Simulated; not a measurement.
**P_S in ZnS (F-43m), charge +1**

Aim: the structure, spin and electronic states of P_S in ZnS (F-43m) with charge +1. The model is a cell of 54 host atoms with 1 S taken out and 1 P put in.

Method: plane-wave PAW DFT, r2SCAN; relaxation and single points of a defect supercell at fixed charge in a uniform background.

## (1) The starting structure

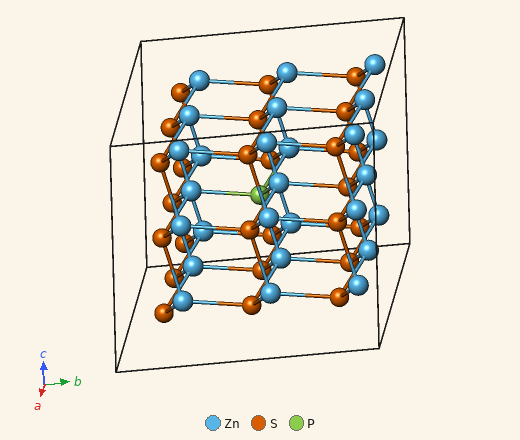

Start, viewed slightly off an axis; zinc blue, sulfur orange, phosphorus green.

The cell holds 54 atoms: 27 Zn, 26 S and 1 P. Its edges and angles: a = 11.435 Å, b = 11.435 Å, c = 11.435 Å, α = 60.0°, β = 60.0°, γ = 60.0°. It derives from ZnS (space group F-43m). Nearest the centre at fractional (0.250, 0.583, 0.583): P10 at 0.00 Å, Zn35 at 2.33 Å, Zn17 at 2.33 Å, Zn29 at 2.33 Å, Zn33 at 2.33 Å, S16 at 3.81 Å, S12 at 3.81 Å, S52 at 3.81 Å. The cell carries charge +1.

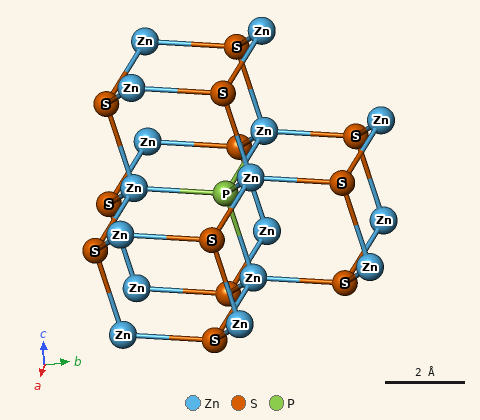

The atoms within 5 Å of the centre.

Screening for the image-charge correction: ε∞ = 6.09, ε0 = 9.21, computed on the host (DFPT, PBEsol, on the r2SCAN cell), and a cell off the functional's own equilibrium shifts the ionic part.

The cell's shortest repeat is 11.4 Å.

## (2) Geometry, r2SCAN

Random displacements of about 0.05 Å break the site symmetry at the start, so that the relaxation can reach a distorted minimum if there is one. Forces are taken at one point at (¼, ¼, ¼). The cell holds 1 electron fewer than the neutral one, with a uniform background that keeps it neutral on the whole.

qp1.relax/input.yaml reads:

```yaml
crystal:
  lattice:
    - [0.0, 8.08548368, 8.08548368]
    - [8.08548368, 0.0, 8.08548368]
    - [8.08548368, 8.08548368, 0.0]
  atoms:
    - { symbol: Zn, position: [0.0, 0.0, 0.0] }
    - { symbol: S, position: [0.25, 0.25, 0.25] }
    - { symbol: Zn, position: [0.0, 0.0, 0.33333333] }
    - { symbol: S, position: [0.25, 0.25, 0.58333333] }
    - { symbol: Zn, position: [0.0, 0.0, 0.66666667] }
    - { symbol: S, position: [0.25, 0.25, 0.91666667] }
    - { symbol: Zn, position: [0.0, 0.33333333, 0.0] }
    - { symbol: S, position: [0.25, 0.58333333, 0.25] }
    - { symbol: Zn, position: [0.0, 0.33333333, 0.33333333] }
    - { symbol: P, position: [0.25, 0.58333333, 0.58333333] }
    - { symbol: Zn, position: [0.0, 0.33333333, 0.66666667] }
    - { symbol: S, position: [0.25, 0.58333333, 0.91666667] }
    - { symbol: Zn, position: [0.0, 0.66666667, 0.0] }
    - { symbol: S, position: [0.25, 0.91666667, 0.25] }
    - { symbol: Zn, position: [0.0, 0.66666667, 0.33333333] }
    - { symbol: S, position: [0.25, 0.91666667, 0.58333333] }
    - { symbol: Zn, position: [0.0, 0.66666667, 0.66666667] }
    - { symbol: S, position: [0.25, 0.91666667, 0.91666667] }
    - { symbol: Zn, position: [0.33333333, 0.0, 0.0] }
    - { symbol: S, position: [0.58333333, 0.25, 0.25] }
    - { symbol: Zn, position: [0.33333333, 0.0, 0.33333333] }
    - { symbol: S, position: [0.58333333, 0.25, 0.58333333] }
    - { symbol: Zn, position: [0.33333333, 0.0, 0.66666667] }
    - { symbol: S, position: [0.58333333, 0.25, 0.91666667] }
    - { symbol: Zn, position: [0.33333333, 0.33333333, 0.0] }
    - { symbol: S, position: [0.58333333, 0.58333333, 0.25] }
    - { symbol: Zn, position: [0.33333333, 0.33333333, 0.33333333] }
    - { symbol: S, position: [0.58333333, 0.58333333, 0.58333333] }
    - { symbol: Zn, position: [0.33333333, 0.33333333, 0.66666667] }
    - { symbol: S, position: [0.58333333, 0.58333333, 0.91666667] }
    - { symbol: Zn, position: [0.33333333, 0.66666667, 0.0] }
    - { symbol: S, position: [0.58333333, 0.91666667, 0.25] }
    - { symbol: Zn, position: [0.33333333, 0.66666667, 0.33333333] }
    - { symbol: S, position: [0.58333333, 0.91666667, 0.58333333] }
    - { symbol: Zn, position: [0.33333333, 0.66666667, 0.66666667] }
    - { symbol: S, position: [0.58333333, 0.91666667, 0.91666667] }
    - { symbol: Zn, position: [0.66666667, 0.0, 0.0] }
    - { symbol: S, position: [0.91666667, 0.25, 0.25] }
    - { symbol: Zn, position: [0.66666667, 0.0, 0.33333333] }
    - { symbol: S, position: [0.91666667, 0.25, 0.58333333] }
    - { symbol: Zn, position: [0.66666667, 0.0, 0.66666667] }
    - { symbol: S, position: [0.91666667, 0.25, 0.91666667] }
    - { symbol: Zn, position: [0.66666667, 0.33333333, 0.0] }
    - { symbol: S, position: [0.91666667, 0.58333333, 0.25] }
    - { symbol: Zn, position: [0.66666667, 0.33333333, 0.33333333] }
    - { symbol: S, position: [0.91666667, 0.58333333, 0.58333333] }
    - { symbol: Zn, position: [0.66666667, 0.33333333, 0.66666667] }
    - { symbol: S, position: [0.91666667, 0.58333333, 0.91666667] }
    - { symbol: Zn, position: [0.66666667, 0.66666667, 0.0] }
    - { symbol: S, position: [0.91666667, 0.91666667, 0.25] }
    - { symbol: Zn, position: [0.66666667, 0.66666667, 0.33333333] }
    - { symbol: S, position: [0.91666667, 0.91666667, 0.58333333] }
    - { symbol: Zn, position: [0.66666667, 0.66666667, 0.66666667] }
    - { symbol: S, position: [0.91666667, 0.91666667, 0.91666667] }
  host:
    repeats: [3, 3, 3]
    atoms:
      - { symbol: Zn, position: [0.0, 0.0, 0.0] }
      - { symbol: S, position: [0.75, 0.75, 0.75] }
total_charge: 1
basis:
  ecutwfc: 500
  xc_grid: 2
hamiltonian:
  xc: r2scan
  pseudopotentials: { kind: paw, paw: { folder: soft_1 } }
kpoints:
  mp_grid: { grid: [1, 1, 1], shift: [0.25, 0.25, 0.25] }
scf:
  occupations: { method: fixed }
  max_iter: 60
output:
  forces: true
  charged_corrections:
    epsilon: 6.09
    static_epsilon: 9.21
    defect_position: [0.25, 0.583333, 0.583333]
relax:
  f_tol: 0.02
  max_steps: 80
  random_displacement: { amplitude: 0.05, seed: 5977 }
checkpoint:
  write: "../qp1.relax.run"
  compress: false
  write_wavefunctions: true
  write_every: 100000
```

On the command line:

```console
dft run input.yaml --threads 4 --pin off --max-ram 15073MiB --backend cpu --events-out ev --progress --plain --runs-dir out
```

Numbers of over 12 decimals in the logs are rounded to 6 here.

What it wrote:

```text
[... repeated set-up lines and file paths are left out, and long positions are rounded to six places ...]
Engine: dft, aarch64-unknown-linux-gnu
Pseudopotentials: kind: paw
Pseudopotential: Zn, paw, valence charge 12, recommended cutoff 500 eV (meta_gga), soft_1/Zn.paw
Pseudopotential: S, paw, valence charge 6, recommended cutoff 500 eV (meta_gga), soft_1/S.paw
Pseudopotential: P, paw, valence charge 5, recommended cutoff 500 eV (meta_gga), soft_1/P.paw
Functional definition: r2SCAN
  parameter k0 = 0.174
  parameter k1 = 0.065
  parameter a1 = 4.9479
  exchange = r2scan_x(k0 = k0, k1 = k1, a1 = a1)
  correlation = r2scan_c
Crystal: 54 atoms, lattice volume = 1057.178 Å³
Basis set: ecut = 500 eV, 26813 PW (Γ), exchange–correlation on 180×180×180 points (8 copies of the dense FFT grid, shifted against one another)
Bands: 296, of which v1, the nominal top of the filled ones, is band 242 counted from 1 (241 counted from 0)
Symmetry: 1 space group operations
k-points: 1
Non-local potential: Zn, projectors of the file, l = 0: 2, l = 1: 2, l = 2: 3, l = 3: 1
Non-local potential: S, projectors of the file, l = 0: 2, l = 1: 2, l = 2: 1
Non-local potential: P, projectors of the file, l = 0: 2, l = 1: 2, l = 2: 1
PAW form: soft (Blöchl's): semilocal exchange-correlation on the pseudo side does not see the compensation charge
PAW frozen core: Zn, regenerated for the run's functional (the file was generated under x = pbe(κ = 0.804, μ = 0.219515), c = pbe(β = 0.066725))
PAW frozen core: S, regenerated for the run's functional (the file was generated under x = pbe(κ = 0.804, μ = 0.219515), c = pbe(β = 0.066725))
PAW frozen core: P, regenerated for the run's functional (the file was generated under x = pbe(κ = 0.804, μ = 0.219515), c = pbe(β = 0.066725))
PAW one-centre angular grid: Zn, 590 points (default); XC on 160 Gauss nodes
PAW one-centre angular grid: S, 302 points (default); XC on 160 Gauss nodes
PAW one-centre angular grid: P, 302 points (default); XC on 160 Gauss nodes
Initial density: superposition of atomic densities (chi_scale 0.1, normalization cell, long waves kept (reshape's long-wave potential 0.13 eV rms))
Initial wavefunctions: pseudopotential atomic-orbital guess
Functional: x = r2scan, c = r2scan; τ floored in thin density (d = 2e-4 eV/Å³)
SCF iter   1: F=—  HF=-114159.976704 eV  |F-HF|=—  |Δ(HF+E_count)|=         —  Δρ=6.02e-2  dr2=2.50e1  dr2_τ=3.90e-1  ethr=3.10e-3  ⟨swp⟩=5.0  Hψ=1077  notcnv=0  defer=52
preconditioner: auto → Resta (q_TF=auto, 2.395 Å⁻¹)  ε∞=5.4  [insulator: Δε(μ)=0.032 eV  Ē_g=11.974 eV  n_scr=258 (ndim 8)  ℏωp=25.1 eV  f_vac=0.000  ε∞_Penn≈5.4]
SCF iter   2: F=—  HF=-114156.245636 eV  |F-HF|=—  |Δ(HF+E_count)|=    3.73e0  Δρ=1.90e-2  dr2=3.51e0  dr2_τ=6.34e-2  ethr=3.10e-3  ⟨swp⟩=2.0  Hψ=543  notcnv=0  defer=52
SCF iter   3: F=—  HF=-114156.261145 eV  |F-HF|=—  |Δ(HF+E_count)|=   1.55e-2  Δρ=1.48e-2  dr2=1.97e0  dr2_τ=2.19e-2  ethr=7.24e-4  ⟨swp⟩=2.0  Hψ=540  notcnv=0  defer=52
SCF iter   4: F=—  HF=-114156.285401 eV  |F-HF|=—  |Δ(HF+E_count)|=   2.43e-2  Δρ=6.73e-3  dr2=6.24e-1  dr2_τ=1.79e-2  ethr=4.08e-4  ⟨swp⟩=3.0  Hψ=465  notcnv=0  defer=52
SCF iter   5: F=—  HF=-114156.252233 eV  |F-HF|=—  |Δ(HF+E_count)|=   3.32e-2  Δρ=4.59e-3  dr2=2.40e-1  dr2_τ=1.78e-3  ethr=1.29e-4  ⟨swp⟩=2.0  Hψ=472  notcnv=0  defer=52
SCF iter   6: F=—  HF=-114156.316042 eV  |F-HF|=—  |Δ(HF+E_count)|=   6.38e-2  Δρ=6.60e-3  dr2=6.98e-1  dr2_τ=7.24e-3  ethr=4.96e-5  ⟨swp⟩=3.0  Hψ=466  notcnv=0  defer=52  recentre
SCF iter   7: F=—  HF=-114156.259905 eV  |F-HF|=—  |Δ(HF+E_count)|=   5.61e-2  Δρ=4.33e-3  dr2=3.14e-1  dr2_τ=2.94e-3  ethr=4.96e-5  ⟨swp⟩=3.0  Hψ=465  notcnv=0  defer=52
SCF iter   8: F=—  HF=-114156.248453 eV  |F-HF|=—  |Δ(HF+E_count)|=   1.15e-2  Δρ=4.85e-3  dr2=3.54e-1  dr2_τ=2.94e-3  ethr=4.96e-5  ⟨swp⟩=2.0  Hψ=247  notcnv=0  defer=52
SCF iter   9: F=—  HF=-114156.264979 eV  |F-HF|=—  |Δ(HF+E_count)|=   1.65e-2  Δρ=3.73e-3  dr2=2.19e-1  dr2_τ=3.09e-3  ethr=4.96e-5  ⟨swp⟩=2.0  Hψ=463  notcnv=0  defer=52
SCF iter  10: F=—  HF=-114156.265237 eV  |F-HF|=—  |Δ(HF+E_count)|=   2.58e-4  Δρ=3.62e-3  dr2=1.95e-1  dr2_τ=4.07e-4  ethr=4.53e-5  ⟨swp⟩=2.0  Hψ=247  notcnv=0  defer=52
SCF iter  11: F=—  HF=-114156.256477 eV  |F-HF|=—  |Δ(HF+E_count)|=   8.76e-3  Δρ=3.20e-3  dr2=1.56e-1  dr2_τ=6.00e-4  ethr=4.03e-5  ⟨swp⟩=1.0  Hψ=246  notcnv=0  defer=52
SCF iter  12: F=—  HF=-114156.247235 eV  |F-HF|=—  |Δ(HF+E_count)|=   9.24e-3  Δρ=2.74e-3  dr2=1.19e-1  dr2_τ=6.64e-4  ethr=3.22e-5  ⟨swp⟩=1.0  Hψ=246  notcnv=0  defer=52
SCF iter  13: F=—  HF=-114156.261660 eV  |F-HF|=—  |Δ(HF+E_count)|=   1.44e-2  Δρ=5.23e-3  dr2=4.31e-1  dr2_τ=3.46e-3  ethr=2.45e-5  ⟨swp⟩=2.0  Hψ=247  notcnv=0  defer=52  recentre
SCF iter  14: F=—  HF=-114156.247623 eV  |F-HF|=—  |Δ(HF+E_count)|=   1.40e-2  Δρ=4.63e-3  dr2=3.34e-1  dr2_τ=2.61e-3  ethr=2.45e-5  ⟨swp⟩=1.0  Hψ=323  notcnv=0  defer=52
SCF iter  15: F=—  HF=-114156.245330 eV  |F-HF|=—  |Δ(HF+E_count)|=   2.29e-3  Δρ=2.40e-3  dr2=9.57e-2  dr2_τ=1.13e-3  ethr=2.45e-5  ⟨swp⟩=1.0  Hψ=246  notcnv=0  defer=50
SCF iter  16: F=—  HF=-114156.246539 eV  |F-HF|=—  |Δ(HF+E_count)|=   1.21e-3  Δρ=2.62e-3  dr2=1.07e-1  dr2_τ=4.99e-4  ethr=1.98e-5  ⟨swp⟩=1.0  Hψ=246  notcnv=0  defer=50
SCF iter  17: F=—  HF=-114156.245206 eV  |F-HF|=—  |Δ(HF+E_count)|=   1.33e-3  Δρ=3.27e-3  dr2=1.74e-1  dr2_τ=1.65e-3  ethr=1.98e-5  ⟨swp⟩=1.0  Hψ=246  notcnv=0  defer=50
SCF iter  18: F=—  HF=-114156.246409 eV  |F-HF|=—  |Δ(HF+E_count)|=   1.20e-3  Δρ=4.43e-3  dr2=3.10e-1  dr2_τ=1.24e-3  ethr=1.98e-5  ⟨swp⟩=1.0  Hψ=246  notcnv=0  defer=50
SCF iter  19: F=—  HF=-114156.244652 eV  |F-HF|=—  |Δ(HF+E_count)|=   1.76e-3  Δρ=1.32e-3  dr2=2.93e-2  dr2_τ=1.75e-4  ethr=1.98e-5  ⟨swp⟩=1.0  Hψ=246  notcnv=0  defer=50
SCF iter  20: F=—  HF=-114156.245029 eV  |F-HF|=—  |Δ(HF+E_count)|=   3.77e-4  Δρ=2.84e-3  dr2=1.31e-1  dr2_τ=9.00e-4  ethr=6.05e-6  ⟨swp⟩=1.0  Hψ=246  notcnv=0  defer=50  recentre
SCF iter  21: F=—  HF=-114156.244934 eV  |F-HF|=—  |Δ(HF+E_count)|=   9.56e-5  Δρ=1.83e-3  dr2=5.20e-2  dr2_τ=3.99e-4  ethr=6.05e-6  ⟨swp⟩=1.0  Hψ=246  notcnv=0  defer=50
SCF iter  22: F=—  HF=-114156.244622 eV  |F-HF|=—  |Δ(HF+E_count)|=   3.11e-4  Δρ=6.26e-4  dr2=6.18e-3  dr2_τ=1.77e-5  ethr=6.05e-6  ⟨swp⟩=1.0  Hψ=246  notcnv=0  defer=50
SCF iter  23: F=—  HF=-114156.245326 eV  |F-HF|=—  |Δ(HF+E_count)|=   7.03e-4  Δρ=9.10e-4  dr2=1.39e-2  dr2_τ=1.19e-4  ethr=1.28e-6  ⟨swp⟩=1.0  Hψ=246  notcnv=0  defer=50
SCF iter  24: F=—  HF=-114156.245370 eV  |F-HF|=—  |Δ(HF+E_count)|=   4.42e-5  Δρ=1.58e-3  dr2=4.21e-2  dr2_τ=2.00e-4  ethr=1.28e-6  ⟨swp⟩=1.0  Hψ=246  notcnv=0  defer=50  recentre
[...]
SCF iter   8: F=—  HF=-114156.903364 eV  |F-HF|=—  |Δ(HF+E_count)|=   3.76e-3  Δρ=6.04e-4  dr2=6.62e-3  dr2_τ=4.77e-5  ethr=1.26e-6  ⟨swp⟩=2.0  Hψ=463  notcnv=0  defer=52
SCF iter   9: F=—  HF=-114156.903059 eV  |F-HF|=—  |Δ(HF+E_count)|=   3.05e-4  Δρ=5.10e-4  dr2=4.65e-3  dr2_τ=4.02e-5  ethr=1.26e-6  ⟨swp⟩=1.0  Hψ=323  notcnv=0  defer=50
SCF iter  10: F=—  HF=-114156.903052 eV  |F-HF|=—  |Δ(HF+E_count)|=   7.02e-6  Δρ=3.24e-4  dr2=2.02e-3  dr2_τ=1.11e-5  ethr=9.60e-7  ⟨swp⟩=1.0  Hψ=246  notcnv=0  defer=50
SCF iter  11: F=—  HF=-114156.902891 eV  |F-HF|=—  |Δ(HF+E_count)|=   1.61e-4  Δρ=3.18e-4  dr2=1.79e-3  dr2_τ=1.12e-5  ethr=4.16e-7  ⟨swp⟩=1.0  Hψ=246  notcnv=0  defer=50
SCF iter  12: F=—  HF=-114156.902795 eV  |F-HF|=—  |Δ(HF+E_count)|=   9.55e-5  Δρ=2.06e-4  dr2=7.38e-4  dr2_τ=4.64e-6  ethr=3.70e-7  ⟨swp⟩=1.0  Hψ=246  notcnv=0  defer=50
SCF iter  13: F=—  HF=-114156.902768 eV  |F-HF|=—  |Δ(HF+E_count)|=   2.71e-5  Δρ=5.53e-4  dr2=4.80e-3  dr2_τ=3.56e-5  ethr=1.52e-7  ⟨swp⟩=2.0  Hψ=462  notcnv=0  defer=50  recentre
SCF iter  14: F=—  HF=-114156.902770 eV  |F-HF|=—  |Δ(HF+E_count)|=   1.63e-6  Δρ=1.68e-4  dr2=4.60e-4  dr2_τ=1.89e-6  ethr=1.52e-7  ⟨swp⟩=2.0  Hψ=462  notcnv=0  defer=50
SCF iter  15: F=—  HF=-114156.902764 eV  |F-HF|=—  |Δ(HF+E_count)|=   6.12e-6  Δρ=7.87e-5  dr2=1.07e-4  dr2_τ=4.01e-7  ethr=9.51e-8  ⟨swp⟩=1.0  Hψ=246  notcnv=0  defer=50
SCF iter  16: F=—  HF=-114156.902745 eV  |F-HF|=—  |Δ(HF+E_count)|=   1.86e-5  Δρ=2.45e-5  dr2=9.48e-6  dr2_τ=1.14e-7  ethr=2.21e-8  ⟨swp⟩=2.0  Hψ=247  notcnv=0  defer=50
SCF iter  17: F=—  HF=-114156.903378 eV  |F-HF|=—  |Δ(HF+E_count)|=   6.33e-4  Δρ=2.46e-5  dr2=9.52e-6  dr2_τ=8.60e-8  ethr=1.96e-9  ⟨swp⟩=2.0  Hψ=248  notcnv=0  defer=50
SCF iter  18: F=—  HF=-114156.903378 eV  |F-HF|=—  |Δ(HF+E_count)|=   7.32e-8  Δρ=5.54e-6  dr2=4.69e-7  dr2_τ=2.96e-9  ethr=1.96e-9  ⟨swp⟩=1.0  Hψ=246  notcnv=0  defer=50
SCF iter  19: F=—  HF=-114156.903378 eV  |F-HF|=—  |Δ(HF+E_count)|=   2.11e-8  Δρ=5.71e-6  dr2=4.98e-7  dr2_τ=4.45e-9  ethr=9.69e-11  ⟨swp⟩=2.0  Hψ=460  notcnv=0  defer=50
SCF iter  20: F=-114156.903378 eV  HF=-114156.903378 eV  |F-HF|=4.11e-8  |Δ(HF+E_count)|=   6.72e-9  Δρ=2.02e-6  dr2=6.41e-8  dr2_τ=8.73e-10  ethr=2.07e-11  ⟨swp⟩=3.0  Hψ=1004  notcnv=0
SCF 16 converged in 20 iterations: F = -114156.903378 eV  dr2 = 6.41e-8
relax step  16: F+E_penalty+E_count = -114156.90337781 eV  Δ(F+E_penalty+E_count) = -2.315e-4 eV  max|allowed force component| = 1.876e-2 eV/Å  Δτ_max = 0.0055 Å  (20 SCF iters, accepted)
NSCF: frozen V_eff on 1 k-points
the band table was solved once a step of the walk had ended and its energy, with any forces and stress, was formed, with the checks that follow a solve (1316 applications of the Hamiltonian). They found nothing against the state; [...]
iter 1 solved again at ethr=1.28e-11 eV; its pass at ethr=3.10e-3 eV (dr2=6.19e-8 eV) is discarded
SCF iter   1: F=—  HF=-114156.903378 eV  |F-HF|=—  |Δ(HF+E_count)|=         —  Δρ=2.02e-6  dr2=6.41e-8  dr2_τ=8.73e-10  ethr=1.28e-11  ⟨swp⟩=1.0  Hψ=824  notcnv=0
SCF iter   2: F=—  HF=-114156.903378 eV  |F-HF|=—  |Δ(HF+E_count)|=   1.04e-7  Δρ=3.06e-5  dr2=1.50e-5  dr2_τ=1.23e-7  ethr=1.28e-11  ⟨swp⟩=4.0  Hψ=999  notcnv=0  recentre
SCF iter   3: F=—  HF=-114156.903378 eV  |F-HF|=—  |Δ(HF+E_count)|=   1.04e-7  Δρ=2.57e-6  dr2=1.05e-7  dr2_τ=9.95e-10  ethr=1.28e-11  ⟨swp⟩=2.0  Hψ=462  notcnv=0
SCF iter   4: F=-114156.903378 eV  HF=-114156.903378 eV  |F-HF|=2.91e-11  |Δ(HF+E_count)|=  6.40e-10  Δρ=2.78e-7  dr2=1.10e-9  dr2_τ=1.02e-11  ethr=1.28e-11  ⟨swp⟩=1.0  Hψ=546  notcnv=0
SCF 17 converged in 4 iterations: F = -114156.903378 eV  dr2 = 1.10e-9
NSCF: frozen V_eff on 1 k-points
the band table was solved once a step of the walk had ended and its energy, with any forces and stress, was formed, with the checks that follow a solve (901 applications of the Hamiltonian). They found nothing against the state; [...]
SCF converged after 4 iterations
Free energy (F): -114156.903378 eV
Harris-Foulkes:  -114156.903378 eV  (|F-HF|=2.91e-11)
Internal energy: -114156.903378 eV  (E = F + TS)
E sigma→0 (E₀):  -114156.903378 eV
Fermi energy:    5.728055 eV
--- Per-component energies (eV) ---
  E_band       = -45.719305
  E_kinetic    = 6755.087459
  E_local      = -61242.074992  (includes V_loc(G=0)·N_el)
  E_nonlocal   = 23225.011841
  E_hartree    = 23414.207309
  E_xc         = -4131.083001
  E_vxc        = -3755.763633  (∫ρ·V_xc dr)
  E_paw        = -68341.959162  (= ΣΔE_a)
  E_vpaw       = -12038.601858  (= ΣTr[D̂ρ^β])
  E_aug_tail   = 0.001855  (compensation charges beyond the density's cutoff)
  E_vtau       = 182.205945  (kinetic-family band-sum trace: ∫τ·v_τ [+ j·A + Jᵃ·Aᵃ] dr)
  E_ewald      = -33828.219254
  E_core_change = -7.875432  (= ΣΔE_core)
  E_smearing   = -0.000000  (= −TS)
  E_closure    = 0.000000  (closes the sum)
  E_deformation_potential = 11.926701  (in the stress; not in F)
  Σ components = -114156.903378   (vs F -114156.903378, Δ=0.00e0)
--- Forces (eV/Å), atoms counted from 1 ---
  atom   1  Zn     0.00175685     0.00154417    -0.00155656
  atom   2  S     -0.00140827    -0.00301203     0.00007527
  [... 7 atoms left out ...]
  atom  10  P      0.00774511    -0.00796908    -0.00710578
  [... 1 atom left out ...]
  atom  12  S      0.00543589    -0.00104779     0.00265108
  [... 3 atoms left out ...]
  atom  16  S      0.00053105     0.00185932     0.00118375
  atom  17  Zn     0.00417805    -0.00673134    -0.00323476
  [... 10 atoms left out ...]
  atom  28  S     -0.00006180     0.00788108     0.00659290
  atom  29  Zn    -0.00330035     0.01790871    -0.00990651
  [... 3 atoms left out ...]
  atom  33  Zn     0.00260090    -0.01691777     0.01555959
  [... 1 atom left out ...]
  atom  35  Zn     0.01878721     0.01169599     0.01581096
  [... 12 atoms left out ...]
  atom  48  S      0.00008081     0.00637753    -0.00143084
  [... 3 atoms left out ...]
  atom  52  S     -0.00056003     0.00192667     0.00639821
  [... 2 atoms left out ...]
  max |Σ_I F_I| component: 1.32e-3 eV/Å
--- Charged-cell corrections in eV (Makov–Payne, q = +1.000 e, ε = 9.210) ---
  F (periodic)     = -114156.903378  (uncorrected; the corrections below are reported, never added to it)
  E_corr1          = +0.221642  (monopole, q²α_M/2εL)
  F Makov-Payne    = -114156.681736  (F + E_corr1; no measured alignment; for a localised charge, not one spread in a band: unchecked)
  no potential alignment in this run, which stands beside a crystal: run the host's input off dft write-host-input, and read the two finished runs by dft place-levels (neither reads a slab, a wire or a sheet, whose cell leaves a vacuum)
--- Band table (eV) ---
  k-point 0: bands = ["-8.0666", "-7.6906", "-7.5185", "-7.5061", [... 288 left out ...] "12.6738", "12.7795", "12.9069", "12.9191"]
--- Relaxed structure (16 steps of the walk, 13 accepted, 0 SCFs on fresh bases) ---
  F+E_penalty+E_count = -114156.90337781 eV   max|allowed force component| = 1.876e-2 eV/Å
  atoms:
    - { symbol: Zn, position: [0.001488, -0.000486, -0.000717] }
    - { symbol: S, position: [0.249535, 0.250506, 0.251190] }
    [... 7 atoms left out ...]
    - { symbol: P, position: [0.255609, 0.581311, 0.582978] }
    [... 1 atom left out ...]
    - { symbol: S, position: [0.252388, 0.582882, 0.917329] }
    [... 3 atoms left out ...]
    - { symbol: S, position: [0.251615, 0.916980, 0.584132] }
    - { symbol: Zn, position: [-0.003678, 0.667746, 0.662021] }
    [... 10 atoms left out ...]
    - { symbol: S, position: [0.585495, 0.583706, 0.583872] }
    - { symbol: Zn, position: [0.325658, 0.336235, 0.670942] }
    [... 3 atoms left out ...]
    - { symbol: Zn, position: [0.323727, 0.672241, 0.334989] }
    [... 1 atom left out ...]
    - { symbol: Zn, position: [0.333480, 0.664843, 0.665156] }
    [... 12 atoms left out ...]
    - { symbol: S, position: [0.921244, 0.583133, 0.913173] }
    [... 3 atoms left out ...]
    - { symbol: S, position: [0.918894, 0.916976, 0.582145] }
    [... 2 atoms left out ...]
```

It took 14 min on 4 threads of Arm Neoverse V1, shared host; peak memory 2.9 GiB; 53 min of CPU time.

[end of part 1 of 2]

[Logs are printed without paths, hosts, clocks, repeated set-up lines and the standing remarks that a program may print on its own settings, such as how far it seeks lower states.]

[Hosts, paths, dates, database ids (printed as entryN), source tags and the programs' standing remarks are cut or masked in the printed files.]

[A defect's name tells the site on which it was built; relaxed atoms can leave that site.]

[For some hosts the program warned that the k-mesh of the response run may be too coarse for force constants and the static dielectric constant; such warnings are not shown here.]
